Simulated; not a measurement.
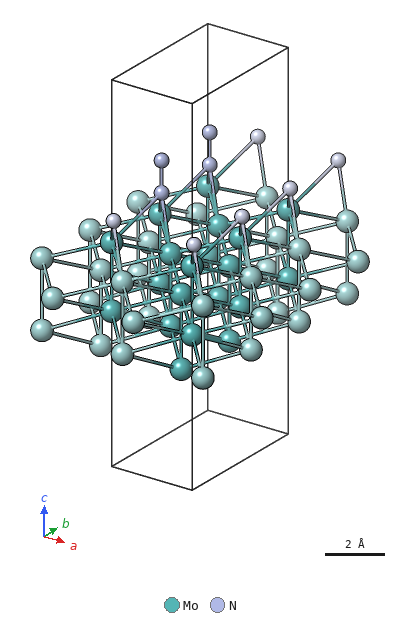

*The structure as given in the input (ball-and-stick view of the 1 × 2 repeat of the cell, with the vacuum cut short, seen slightly off an axis; neighbours outside the cell are drawn fainter). An atom can appear more than once, as a periodic image.*

**Run report: Mo3N, single-point calculation**

Mo3N (slab, 8 atoms in the cell), computed with DFT, PBE, plane waves, PAW, PAW set soft_1, no spin polarisation.

The structure derives from an entry of the Crystallography Open Database. Figures and captions count atoms from 1; the log counts them from 0 in places.

Input
```yaml
crystal:
  lattice:
    - [4.4695765303, 0.0, 0.0]
    - [-2.2347882651, 3.8707668194, 0.0]
    - [0.0, 0.0, 20.8595667262]
  atoms:
    - { symbol: Mo, position: [0.6666666667, 0.3333333333, 0.1917585371] }
    - { symbol: Mo, position: [0.3333333333, 0.6666666667, 0.23549619] }
    - { symbol: Mo, position: [0.0, 0.0, 0.2792338429] }
    - { symbol: Mo, position: [0.6666666667, 0.3333333333, 0.3191171057] }
    - { symbol: Mo, position: [0.3333333333, 0.6666666667, 0.3580407041] }
    - { symbol: Mo, position: [0.0, 0.0, 0.3959606081] }
    - { symbol: "N", position: [0.2222222222, 0.6666666667, 0.4569119637] }
    - { symbol: "N", position: [0.2222222222, 0.6666666667, 0.5118481399] }
kpoints:
  mp_grid: { grid: [6, 6, 1] }
hamiltonian:
  xc: pbe
  pseudopotentials: { kind: paw, paw: { folder: soft_1 } }
scf:
  occupations: { method: gaussian, width: 0.1 }
  algorithm: density_mixing
output:
  forces: true
  eigenvalues: true
efield:
  axis: 3
  dipole_correction: true
  ramp_width: 0.04
```

Run on 2 threads of Arm Neoverse N1, 98 GiB of memory available, shared host.

Launch command:
```bash
dft run input.yaml --threads 2 --pin off --max-ram 6144MiB --backend cpu --events-out ev --progress --plain --runs-dir out
```

Output
```
Engine: dft, aarch64-unknown-linux-gnu
Pseudopotentials: kind: paw
Pseudopotential: Mo, paw, valence charge 14, recommended cutoff 420 eV (normal), [file]
Pseudopotential: N, paw, valence charge 5, recommended cutoff 420 eV (normal), [file]
Functional definition: PBE
  parameter kappa = 0.804
  parameter beta = 0.06672455060314922
  exchange = pbe_x(kappa = kappa, mu = beta*pi^2/3)
  correlation = pbe_c(beta = beta)
Crystal: 8 atoms, lattice volume = 360.885 Å³
Basis set: ecut = 420 eV, 7071 PW (Γ), exchange–correlation on 60×60×288 points (8 copies of the dense FFT grid, shifted against one another)
Bands: 57, of which v1, the nominal top of the filled ones, is band 47 counted from 1 (46 counted from 0)
Symmetry: 1 space group operations
Space group: P1 (ITA 1), of the structure as read, at distance tolerance 7.1e-5 Å
k-points: 20 of 36 (time reversal used)
Non-local potential: Mo, projectors of the file, l = 0: 3, l = 1: 2, l = 2: 2, l = 3: 1
Non-local potential: N, projectors of the file, l = 0: 2, l = 1: 2, l = 2: 1
PAW form: soft (Blöchl's): semilocal exchange-correlation on the pseudo side does not see the compensation charge
PAW one-centre angular grid: Mo, 590 points (default); XC on 64 Gauss nodes
PAW one-centre angular grid: N, 110 points (default); XC on 64 Gauss nodes
Initial density: superposition of atomic densities (neutral atoms: chi_scale 0, normalization atom)
Initial wavefunctions: pseudopotential atomic-orbital guess
Functional: x = pbe(κ = 0.804, μ = 0.2195149727645171), c = pbe(β = 0.06672455060314922)
SCF iter   1: F=—  HF=-30504.177132 eV  |F-HF|=—  |Δ(HF+E_count)|=         —  Δρ=6.36e-2  dr2=3.77e1  ethr=3.10e-3  p=0.000 e·Å  D=5.52e-8 V/Å  ΔV_dip=-0.00 eV  dr2_dipole=1.70e0  V_vac-E_F(+/−)=6.02/6.02 eV  ⟨swp⟩=8.3  Hψ=5422  notcnv=0
efield: sawtooth ramp at fractional position 0.8318 (placed from the atoms, in the widest stretch of the axis that holds none; the zero of the levels goes with the place), width 0.0400; the density the first Hamiltonian is built on has a dipole p = 0.000 e·Å; the dipole correction subtracts the counter field D = 5.52e-8 V/Å, which shifts the + side's vacuum level by -0.00 eV against the − side's; the planar-averaged density in the ramp window peaks in size at 2.4e-6 e/Å³
preconditioner: auto → LDOS  [metal: Δε(μ)=0.005 eV  Ē_g=5.244 eV  σ=0.100 eV  W_gap=0.03  n_scr=68 (ndim 8)  ℏωp=13.0 eV  f_vac=0.573  D(μ)=9.54/eV (n_scr^D=68)  β→1.0]
SCF iter   2: F=—  HF=-30500.975732 eV  |F-HF|=—  |Δ(HF+E_count)|=    3.20e0  Δρ=4.93e-2  dr2=4.00e1  ethr=3.10e-3  p=-0.237 e·Å  D=-1.19e-1 V/Å  ΔV_dip=2.48 eV  dr2_dipole=6.82e0  V_vac-E_F(+/−)=5.20/2.72 eV  ⟨swp⟩=4.2  Hψ=3065  notcnv=0  defer=67
SCF iter   3: F=—  HF=-30497.734845 eV  |F-HF|=—  |Δ(HF+E_count)|=    3.24e0  Δρ=1.06e-2  dr2=1.41e0  ethr=3.10e-3  p=-0.060 e·Å  D=-3.02e-2 V/Å  ΔV_dip=0.63 eV  dr2_dipole=1.54e-2  V_vac-E_F(+/−)=4.96/4.33 eV  ⟨swp⟩=3.7  Hψ=2678  notcnv=0  defer=48
SCF iter   4: F=—  HF=-30497.636336 eV  |F-HF|=—  |Δ(HF+E_count)|=   9.85e-2  Δρ=3.32e-3  dr2=1.49e-1  ethr=1.51e-3  p=-0.095 e·Å  D=-4.76e-2 V/Å  ΔV_dip=0.99 eV  dr2_dipole=3.08e-2  V_vac-E_F(+/−)=4.89/3.89 eV  ⟨swp⟩=2.5  Hψ=1603  notcnv=0  defer=41
SCF iter   5: F=—  HF=-30497.627690 eV  |F-HF|=—  |Δ(HF+E_count)|=   8.65e-3  Δρ=1.52e-3  dr2=2.76e-2  ethr=1.58e-4  p=-0.101 e·Å  D=-5.08e-2 V/Å  ΔV_dip=1.06 eV  dr2_dipole=4.18e-3  V_vac-E_F(+/−)=4.80/3.75 eV  ⟨swp⟩=2.0  Hψ=1653  notcnv=0  defer=41
SCF iter   6: F=—  HF=-30497.627091 eV  |F-HF|=—  |Δ(HF+E_count)|=   5.99e-4  Δρ=6.98e-4  dr2=5.47e-3  ethr=2.93e-5  p=-0.104 e·Å  D=-5.23e-2 V/Å  ΔV_dip=1.09 eV  dr2_dipole=1.04e-3  V_vac-E_F(+/−)=4.79/3.70 eV  ⟨swp⟩=2.0  Hψ=1564  notcnv=0  defer=41
SCF iter   7: F=—  HF=-30497.626883 eV  |F-HF|=—  |Δ(HF+E_count)|=   2.08e-4  Δρ=2.56e-4  dr2=4.97e-4  ethr=5.82e-6  p=-0.106 e·Å  D=-5.30e-2 V/Å  ΔV_dip=1.11 eV  dr2_dipole=7.16e-7  V_vac-E_F(+/−)=4.77/3.67 eV  ⟨swp⟩=2.0  Hψ=1528  notcnv=0  defer=41
SCF iter   8: F=—  HF=-30497.626982 eV  |F-HF|=—  |Δ(HF+E_count)|=   9.91e-5  Δρ=1.18e-4  dr2=1.51e-4  ethr=5.29e-7  p=-0.107 e·Å  D=-5.39e-2 V/Å  ΔV_dip=1.12 eV  dr2_dipole=6.65e-6  V_vac-E_F(+/−)=4.77/3.65 eV  ⟨swp⟩=2.5  Hψ=1697  notcnv=0  defer=41
SCF iter   9: F=—  HF=-30497.626997 eV  |F-HF|=—  |Δ(HF+E_count)|=   1.49e-5  Δρ=3.97e-5  dr2=9.26e-6  ethr=1.61e-7  p=-0.108 e·Å  D=-5.43e-2 V/Å  ΔV_dip=1.13 eV  dr2_dipole=1.18e-7  V_vac-E_F(+/−)=4.77/3.64 eV  ⟨swp⟩=2.0  Hψ=1449  notcnv=0  defer=41
SCF iter  10: F=—  HF=-30497.627544 eV  |F-HF|=—  |Δ(HF+E_count)|=   5.47e-4  Δρ=1.65e-5  dr2=1.99e-6  ethr=9.85e-9  p=-0.109 e·Å  D=-5.44e-2 V/Å  ΔV_dip=1.14 eV  dr2_dipole=8.57e-9  V_vac-E_F(+/−)=4.77/3.63 eV  ⟨swp⟩=3.2  Hψ=2025  notcnv=0  defer=41
SCF iter  11: F=—  HF=-30497.627544 eV  |F-HF|=—  |Δ(HF+E_count)|=   4.96e-7  Δρ=6.14e-6  dr2=2.01e-7  ethr=2.12e-9  p=-0.109 e·Å  D=-5.45e-2 V/Å  ΔV_dip=1.14 eV  dr2_dipole=1.16e-9  V_vac-E_F(+/−)=4.77/3.63 eV  ⟨swp⟩=2.0  Hψ=1530  notcnv=0  defer=41
SCF iter  12: F=-30497.627545 eV  HF=-30497.627545 eV  |F-HF|=8.63e-8  |Δ(HF+E_count)|=   2.95e-7  Δρ=2.36e-6  dr2=2.90e-8  ethr=1.06e-10  p=-0.109 e·Å  D=-5.45e-2 V/Å  ΔV_dip=1.14 eV  dr2_dipole=5.17e-10  V_vac-E_F(+/−)=4.77/3.63 eV  ⟨swp⟩=16.6  Hψ=5568  notcnv=0
SCF 1 converged in 12 iterations: F = -30497.627545 eV  dr2 = 2.90e-8
  greatest PAW one-centre occupation: 0.999 electrons in one spin orbital (limit 2), on the Mo atom at site 1 (counted from 0), in its partial waves of l = 0
```

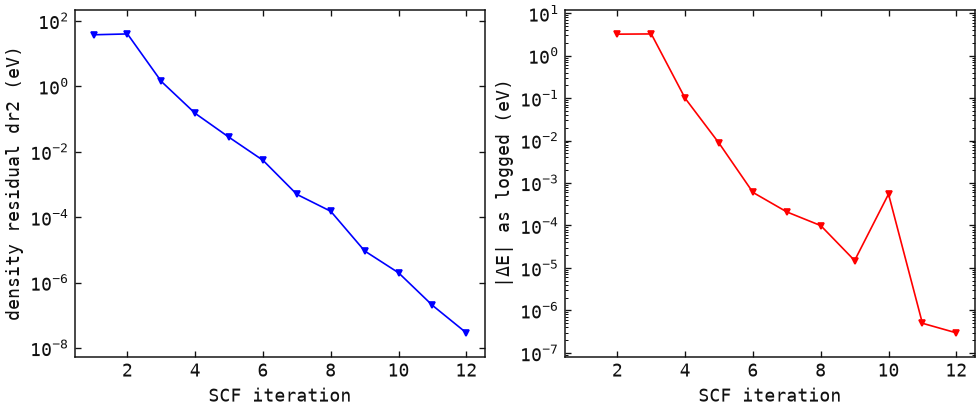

*Convergence of the self-consistent field: density residual dr2 and size of the energy change against the SCF iteration.*

The residual falls almost steadily, with no more than small rises.

```
SCF converged after 12 iterations
Free energy (F): -30497.627545 eV
Harris-Foulkes:  -30497.627545 eV  (|F-HF|=8.63e-8)
Internal energy: -30497.581004 eV  (E = F + TS)
E sigma→0 (E₀):  -30497.604274 eV
Entropy (-TS):   -0.046541 eV (-5.818 meV/atom)
Fermi energy:    3.031149 eV
Dipole field:    D = -0.054466 V/Å  (p = -0.108626 e·Å, saw-weighted, corrected)
Work function:   Φ+ = 4.7700 eV   Φ− = 3.6338 eV
Levels:          The Fermi level and band energies are counted from a zero that moves with the ramp; work functions are not
--- Per-component energies (eV) ---
  E_band       = -1905.538420
  E_kinetic    = 2777.803575
  E_local      = -83210.334868  (includes V_loc(G=0)·N_el)
  E_nonlocal   = 971.662228
  E_hartree    = 40007.957847
  E_xc         = -1165.237048
  E_vxc        = -1453.694365  (∫ρ·V_xc dr)
  E_paw        = -19529.681290  (= ΣΔE_a)
  E_vpaw       = -1003.128169  (= ΣTr[D̂ρ^β])
  E_aug_tail   = 0.002006  (compensation charges beyond the density's cutoff)
  E_efield     = 0.002958  (sawtooth field / dipole correction)
  E_vefield    = -3.756081  (∫n·V_field dr)
  E_ewald      = 29650.243588
  E_smearing   = -0.046541  (= −TS)
  E_closure    = -0.000000  (closes the sum)
  Σ components = -30497.627545   (vs F -30497.627545, Δ=0.00e0)
--- Forces (eV/Å), atoms counted from 1 ---
  atom   1  Mo    -0.10395962    -0.02052842     1.94119398
  atom   2  Mo     0.11662177     0.03969133    -1.36329137
  atom   3  Mo    -0.06288465    -0.03380873    -1.23676610
  atom   4  Mo    -0.11558948    -0.01835019    -0.70403538
  atom   5  Mo    -0.13217061    -0.02908156     1.32515208
  atom   6  Mo     0.12793864     0.06216685     0.03924984
  atom   7  N      0.56068553    -0.01978394    -0.00427945
  atom   8  N     -0.39064534     0.01969055     0.00280638
  max |Σ_I F_I| component: 3.00e-5 eV/Å
--- Band table (eV; the first three rows and the last of 20) ---
  k-point 0: bands = ["-58.1759", "-57.9419", "-57.9066", "-57.7994", "-57.7299", "-57.5896", "-32.7075", "-32.5012", "-32.4807", "-32.4611", "-32.4062", "-32.3891", "-32.2471", "-32.0861", "-32.0807", "-31.8278", "-31.8238", "-31.6917", "-31.5598", "-31.5224", "-31.5148", "-31.4822", "-31.3967", "-31.3873", "-20.3375", "-8.1313", "-4.5704", "-4.3459", "-3.7237", "-2.8175", "-1.6647", "-1.6344", "-0.5493", "0.0386", "0.0412", "0.3774", "0.3938", "0.4133", "0.4986", "0.9593", "0.9960", "1.5265", "1.6068", "1.7794", "1.8419", "1.8472", "2.3140", "3.3519", "3.8521", "4.0795", "4.2297", "4.2349", "4.4095", "4.6487", "4.8049", "5.0343", "5.0646"]
  k-point 1: bands = ["-58.1555", "-57.9445", "-57.9095", "-57.8058", "-57.7281", "-57.6009", "-32.7397", "-32.6349", "-32.5663", "-32.4764", "-32.3078", "-32.2844", "-32.2059", "-32.0707", "-32.0239", "-31.8166", "-31.7984", "-31.6926", "-31.5891", "-31.5423", "-31.5189", "-31.4994", "-31.4040", "-31.3893", "-20.3353", "-8.1099", "-4.6089", "-4.3807", "-3.6584", "-2.5293", "-1.4935", "-1.4313", "-0.8105", "-0.2560", "-0.0741", "0.0120", "0.2748", "0.5056", "0.8164", "1.0307", "1.1784", "1.4799", "1.6035", "1.9865", "2.1388", "2.1774", "2.6015", "3.2485", "3.6097", "4.0248", "4.2038", "4.2399", "4.4141", "4.5861", "4.8195", "4.9201", "5.1376"]
  k-point 2: bands = ["-58.1034", "-57.9643", "-57.9117", "-57.8218", "-57.7164", "-57.6290", "-32.8089", "-32.7618", "-32.5879", "-32.4355", "-32.3416", "-32.2610", "-32.0260", "-31.9884", "-31.9262", "-31.8788", "-31.7867", "-31.7506", "-31.6277", "-31.5666", "-31.5359", "-31.4777", "-31.4069", "-31.3806", "-20.3309", "-8.0692", "-4.6903", "-4.4280", "-3.5765", "-1.8690", "-1.3572", "-0.9947", "-0.8532", "-0.4647", "-0.1118", "-0.0878", "0.3604", "0.5195", "0.7775", "0.8957", "1.1580", "1.3447", "1.6155", "1.9115", "2.5415", "2.6732", "2.9707", "3.1224", "3.4444", "3.9015", "4.0429", "4.2132", "4.4407", "4.5919", "4.5975", "4.8823", "5.0327"]
  k-point 19: bands = ["-58.0602", "-57.9923", "-57.9122", "-57.8304", "-57.7025", "-57.6502", "-32.8459", "-32.8022", "-32.5980", "-32.3841", "-32.2848", "-32.2591", "-32.1286", "-31.9409", "-31.8833", "-31.8320", "-31.8127", "-31.7704", "-31.6450", "-31.5883", "-31.5325", "-31.4446", "-31.4149", "-31.3755", "-20.3286", "-8.0501", "-4.7861", "-4.3718", "-3.5515", "-1.6704", "-1.4416", "-0.6237", "-0.3791", "-0.2488", "-0.0906", "0.2044", "0.2334", "0.5296", "0.6091", "0.6949", "0.7277", "1.2104", "1.5467", "1.7470", "2.3266", "2.7626", "2.9717", "3.0284", "3.5047", "3.5292", "4.2047", "4.4045", "4.6443", "4.6697", "4.8149", "4.8827", "5.1386"]
```

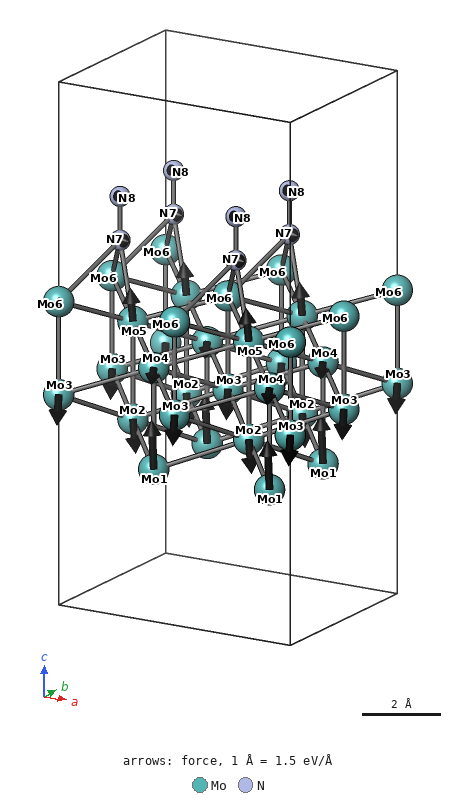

*Forces on the atoms as black arrows (ball-and-stick view of the 2 × 2 repeat of the cell, with the vacuum cut short, seen slightly off an axis; atoms are numbered from 1 in the order of the input).*

The largest act on Mo1 (1.94 eV/Å); Mo2 (1.37 eV/Å); Mo5 (1.33 eV/Å); Mo3 (1.24 eV/Å), among others. The geometry is not a stationary point of this energy.

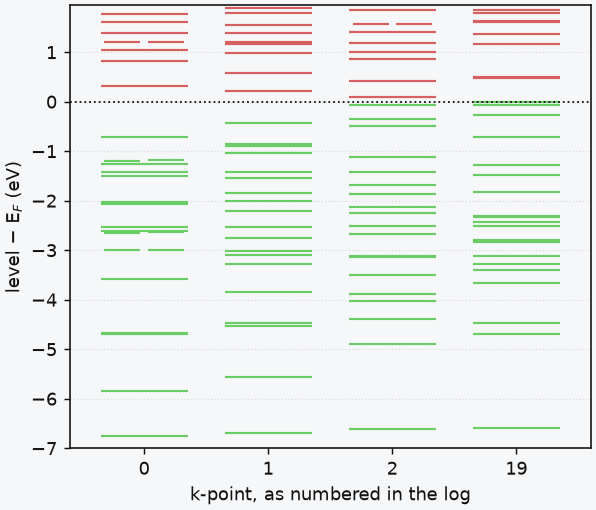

*Kohn–Sham levels near the Fermi level (dotted) at the few k-points that the log prints; levels within 0.02 eV of each other stand side by side.*

The system is metallic on the full mesh.

Summary

```tsv
quantity	value
outcome	converged
electrons treated	94
free energy	−30497.6275 eV
Fermi energy	3.031 eV
gap on the k-point mesh	none (metallic)
largest force (length of the vector)	1.944 eV/Å
wall time	42 s (CPU time 82 s)
peak memory	0.67 GiB
```

Notes

Settings noted for this run: scf.algorithm set to density_mixing; basis.ecutwfc removed.
